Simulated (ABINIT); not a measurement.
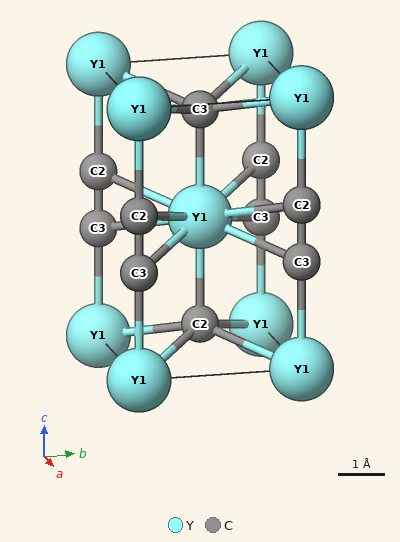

Figure 1. The structure (ball-and-stick view of the cell 2 times as large as that of the calculation, set on its symmetry axes, seen slightly off an axis; atoms are numbered from 1 in the order of the input). An atom can appear more than once, as a periodic image. Near neighbours in the periodic cell (some may lie outside the picture): Y has 10 C at 2.44 to 2.68 Å; C has 1 C at 1.30 Å and 5 Y at 2.44 to 2.68 Å.

Optical-spectrum calculation, with input and output: YC2 (part 1 of 2)

The run: optical-spectrum calculation of YC2 (3 atoms in the cell). Method and program: Kohn-Sham DFT of a periodic cell, LDA, PseudoDojo NC SR LDA v0.4.1 standard, no spin polarisation (ABINIT 10.8.3).

The structure derives from an entry of the Crystallography Open Database.

Input file
```
# Datasets
ndtset 3

# Pseudopotentials
pp_dirpath "./"
pseudos "Y.upf, C.upf"

# Structure
acell 4.0415327557 4.0415327557 4.0415327557 Angstrom
rprim
    -0.4549140416     0.4549140416     0.7655758810
     0.4549140416    -0.4549140416     0.7655758810
     0.4549140416     0.4549140416    -0.7655758810
ntypat 2
znucl 39 6
natom 3
typat 1 2 2
xred
            0.0            0.0            0.0
   0.6049000000   0.6049000000            0.0
   0.3951000000   0.3951000000            0.0

# Plane-wave basis
ecut 31.0

# k points
ngkpt 12 12 12
nshiftk 1
shiftk 0.0 0.0 0.0
istwfk *1

# Exchange and correlation
ixc 7

# Bands and occupations
occopt 3
tsmear 0.05 eV

# SCF cycle
nstep 80

# Output
iomode 3
prteig 0
prtebands 0

# Dataset 1: ground state
nband1 14
tolvrs1 1.0e-12
prtden1 1
prtwf1 0
kptopt1 1

# Dataset 2: empty bands at fixed density
iscf2 -3
getden2 1
nband2 20
nbdbuf2 4
tolwfr2 1.0e-12
nstep2 120
prtden2 0
kptopt2 1

# Dataset 3: wave functions and velocity matrix elements in the full zone
optdriver3 8
wfk_task3 "wfk_optics_fullbz"
getwfk3 2
nband3 16
kptopt3 1
prtevk3 1
inclvkb3 2
```

File optic.abi
```
&FILES
 ddkfile_1 = 'runo_DS3_1_EVK.nc',
 ddkfile_2 = 'runo_DS3_2_EVK.nc',
 ddkfile_3 = 'runo_DS3_3_EVK.nc',
 wfkfile = 'runo_DS3_WFK.nc'
/
&PARAMETERS
 broadening = 0.003675,
 domega = 0.002,
 maxomega = 0.8,
 scissor = 0.000000,
 tolerance = 0.002
/
&COMPUTATIONS
 num_lin_comp = 2,
 lin_comp = 11,33,
 num_nonlin_comp = 0
/
```

Hardware: 1 thread of Intel Xeon (Sapphire Rapids), 32 GiB of memory available, shared host.

Run as:
```bash
abinit run.abi > log 2>&1
optic optic.abi > optic.log 2>&1
```

Log
```
.Version 10.8.3 of ABINIT
 DATASET    1 : space group I4/m m m (#139); Bravais tI (body-center tetrag.)
================================================================================
 Values of the parameters that define the memory need for DATASET  1.
     intxc =       0    ionmov =       0      iscf =       7    lmnmax =       6
     lnmax =       6     mgfft =      40  mpssoang =       3    mqgrid =    3001
     natom =       3  nloc_mem =       1    nspden =       1   nspinor =       1
    nsppol =       1      nsym =      16    n1xccc =    2501    ntypat =       2
    occopt =       3   xclevel =       1
       mpw =        2363          nfft =       64000          nkpt =         163
================================================================================
================================================================================

 DATASET    2 : space group I4/m m m (#139); Bravais tI (body-center tetrag.)
================================================================================
 Values of the parameters that define the memory need for DATASET  2.
     intxc =       0    ionmov =       0      iscf =      -3    lmnmax =       6
     lnmax =       6     mgfft =      40  mpssoang =       3    mqgrid =    3001
     natom =       3  nloc_mem =       1    nspden =       1   nspinor =       1
    nsppol =       1      nsym =      16    n1xccc =    2501    ntypat =       2
    occopt =       3   xclevel =       1
       mpw =        2363          nfft =       64000          nkpt =         163
================================================================================
================================================================================

 DATASET    3 : space group I4/m m m (#139); Bravais tI (body-center tetrag.)
================================================================================
 Values of the parameters that define the memory need for DATASET  3.
     intxc =       0    ionmov =       0      iscf =       7    lmnmax =       6
     lnmax =       6     mgfft =      40  mpssoang =       3    mqgrid =    3001
     natom =       3  nloc_mem =       1    nspden =       1   nspinor =       1
    nsppol =       1      nsym =      16    n1xccc =    2501    ntypat =       2
    occopt =       3   xclevel =       1
       mpw =        2363          nfft =       64000          nkpt =         163
================================================================================
================================================================================

--------------------------------------------------------------------------------
------------- Echo of variables that govern the present computation ------------
--------------------------------------------------------------------------------
 -outvars: echo values of preprocessed input variables --------
            acell      7.6373900372E+00  7.6373900372E+00  7.6373900372E+00 Bohr
              amu      8.89058500E+01  1.20110000E+01
             ecut      3.10000000E+01 Hartree
           getden1          0
           getden2          1
           getden3          0
           getwfk1          0
           getwfk2          0
           getwfk3          2
             iscf1          7
             iscf2         -3
             iscf3          7
                       outvar_i_n : Printing only first  50 k-points.
              ixc           7
           jdtset        1    2    3
                       outvar_i_n : Printing only first  50 k-points.
         kptrlatt       12    0    0      0   12    0      0    0   12
          kptrlen      8.33845433E+01
            natom           3
            nband1         14
            nband2         20
            nband3         16
           nbdbuf1          0
           nbdbuf2          4
           nbdbuf3          0
           ndtset           3
            ngfft          40      40      40
             nkpt         163
            nstep1         80
            nstep2        120
            nstep3         80
             nsym          16
           ntypat           2
                       prtocc : prtvol=0, do not print more k-points.
                       prtocc : prtvol=0, do not print more k-points.
                       prtocc : prtvol=0, do not print more k-points.
           occopt           3
        optdriver1          0
        optdriver2          0
        optdriver3          8
           prtden1          1
           prtden2          0
           prtden3          1
        prtebands           0
           prteig           0
           prtevk1          0
           prtevk2          0
           prtevk3          1
            prtwf1          0
            prtwf2          1
            prtwf3          1
            rprim     -4.5491404160E-01  4.5491404160E-01  7.6557588100E-01
                       4.5491404160E-01 -4.5491404160E-01  7.6557588100E-01
                       4.5491404160E-01  4.5491404160E-01 -7.6557588100E-01
          spgroup         139
           tolvrs1     1.00000000E-12
           tolvrs2     0.00000000E+00
           tolvrs3     0.00000000E+00
           tolwfr1     0.00000000E+00
           tolwfr2     1.00000000E-12
           tolwfr3     0.00000000E+00
           tsmear      1.83746611E-03 Hartree
            typat      1  2  2
         wfk_task1          0
         wfk_task2          0
         wfk_task3          7
                       outvars : Printing only first  50 k-points.
           xangst      0.0000000000E+00  0.0000000000E+00  0.0000000000E+00
                      -6.3200506883E-17  2.3080470977E-18  3.7432421800E+00
                      -7.3751269055E-17  3.3978396082E-17  2.4449578200E+00
            xcart      0.0000000000E+00  0.0000000000E+00  0.0000000000E+00
                      -1.1943164903E-16  4.3615769003E-18  7.0737025432E+00
                      -1.3936969995E-16  6.4209862793E-17  4.6203006692E+00
             xred      0.0000000000E+00  0.0000000000E+00  0.0000000000E+00
                       6.0490000000E-01  6.0490000000E-01 -1.6559914003E-17
                       3.9510000000E-01  3.9510000000E-01 -1.0816369685E-17
            znucl       39.00000    6.00000

================================================================================

 chkinp: Checking input parameters for consistency, jdtset=   1.

 chkinp: Checking input parameters for consistency, jdtset=   2.

 chkinp: Checking input parameters for consistency, jdtset=   3.

================================================================================
== DATASET  1 ==================================================================

--- !DatasetInfo
iteration_state: {dtset: 1, }
dimensions: {natom: 3, nkpt: 163, mband: 14, nsppol: 1, nspinor: 1, nspden: 1, mpw: 2363, }
cutoff_energies: {ecut:  31.0, pawecutdg:  -1.0, }
electrons: {nelect:   1.90000000E+01, charge:   0.00000000E+00, occopt:   3.00000000E+00, tsmear:   1.83746611E-03, }
meta: {optdriver: 0, ionmov: 0, optcell: 0, iscf: 7, paral_kgb: 0, }
...

 Exchange-correlation functional for the present dataset will be:
  LDA: Perdew-Wang 92 LSD fit to Ceperley-Alder data - ixc=7
  J.P.Perdew and Y.Wang, PRB 45, 13244 (1992)

 Real(R)+Recip(G) space primitive vectors, cartesian coordinates (Bohr,Bohr^-1):
 R(1)= -3.4743560  3.4743560  5.8470016  G(1)=  0.0000000  0.1439116  0.0855139
 R(2)=  3.4743560 -3.4743560  5.8470016  G(2)=  0.1439116  0.0000000  0.0855139
 R(3)=  3.4743560  3.4743560 -5.8470016  G(3)=  0.1439116  0.1439116  0.0000000
 Unit cell volume ucvol=  2.8232012E+02 bohr^3
 Angles (23,13,12)=  1.25881193E+02  1.25881193E+02  8.00834956E+01 degrees

 getcut: wavevector=  0.0000  0.0000  0.0000  ngfft=  40  40  40
         ecut(hartree)=     31.000   => boxcut(ratio)=   2.09046

--- Pseudopotential description ------------------------------------------------
- pspini: atom type   1  psp file is ./Y.upf
  39.00000  11.00000  180309                  znucl, zion, pspdat
12 -1012 2 -1 1724                            pspcod,pspxc,lmax,lloc,mmax
     nproj     2     2     2

- pspini: atom type   2  psp file is ./C.upf
   6.00000   4.00000  180309                  znucl, zion, pspdat
12 -1012 1 -1 1234                            pspcod,pspxc,lmax,lloc,mmax
     nproj     2     2     0

   5.16689615E+02                                ecore*ucvol(ha*bohr**3)
--------------------------------------------------------------------------------

================================================================================

--- !BeginCycle
iteration_state: {dtset: 1, }
solver: {iscf: 7, nstep: 80, nline: 4, wfoptalg: 0, }
tolerances: {tolvrs: 1.00E-12, }
...

     iter   Etot(hartree)      deltaE(h)  residm     vres2
 ETOT  1  -52.783421416254    -5.278E+01 6.542E-02 9.138E+02
 ETOT  2  -52.881750247560    -9.833E-02 5.441E-02 3.501E+02
 ETOT  3  -52.941930205162    -6.018E-02 9.800E-03 3.144E+00
 ETOT  4  -52.942449269871    -5.191E-04 4.954E-03 3.235E-02
 ETOT  5  -52.942453989243    -4.719E-06 3.085E-03 3.347E-04
 ETOT  6  -52.942454046707    -5.746E-08 2.292E-03 7.237E-05
 ETOT  7  -52.942454057777    -1.107E-08 1.946E-03 6.225E-07
 ETOT  8  -52.942454057872    -9.485E-11 7.918E-04 1.461E-08
 ETOT  9  -52.942454057875    -2.608E-12 6.264E-04 1.273E-10
 ETOT 10  -52.942454057875     1.208E-13 3.454E-04 1.297E-12
 ETOT 11  -52.942454057874     5.329E-13 3.397E-04 1.985E-14

 At SCF step   11       vres2   =  1.98E-14 < tolvrs=  1.00E-12 =>converged.

 Cartesian components of stress tensor (hartree/bohr^3)
  sigma(1 1)=  2.83237871E-04  sigma(3 2)=  0.00000000E+00
  sigma(2 2)=  2.83237871E-04  sigma(3 1)=  0.00000000E+00
  sigma(3 3)=  3.10646198E-04  sigma(2 1)=  0.00000000E+00
```

The ABINIT run behind this (3 atoms in its input) took 5.8 min on one thread of Intel Xeon Platinum 8488C (Sapphire Rapids). The machine was shared, so the time is rough.
